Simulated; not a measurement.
# PbTe: the dielectric function

PbTe, cubic, space group Fm3̄m (No. 225); a = 6.462 Å. The run used PBE, from independent transitions between the bands, on a mesh of 8 × 8 × 8 k-points, with Gaussian lines of 0.25 eV full width.

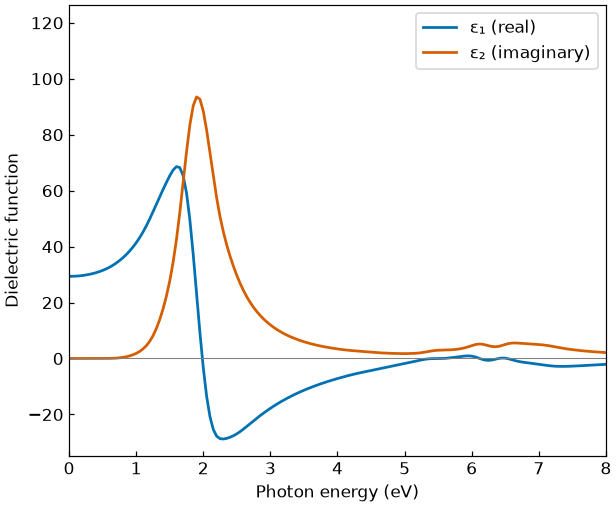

With the ions held still, the dielectric constant at zero frequency is 29.35; its root, 5.42, is the refractive index between the lattice vibrations and the gap. ε₂ is largest at 1.9 eV, where it reaches 93.5. ε₁ first turns negative at 2.0 eV. The smallest vertical gap on the mesh is 0.73 eV.

Small bumps, above all near the onset, can be left over from the k-mesh. Local fields are left out. PBE as a rule gives too small a gap, while the missing spin–orbit coupling, sizeable for Pb and Te, as a rule widens it.

Values given without a source come from calculations.

The run (SCF and optical response, PBE, TePb, 2 atoms, k-mesh 6×6×6, cutoff 420 eV, dense mesh 8×8×8) took 19 s on 4 threads of Arm Neoverse V2, shared host.
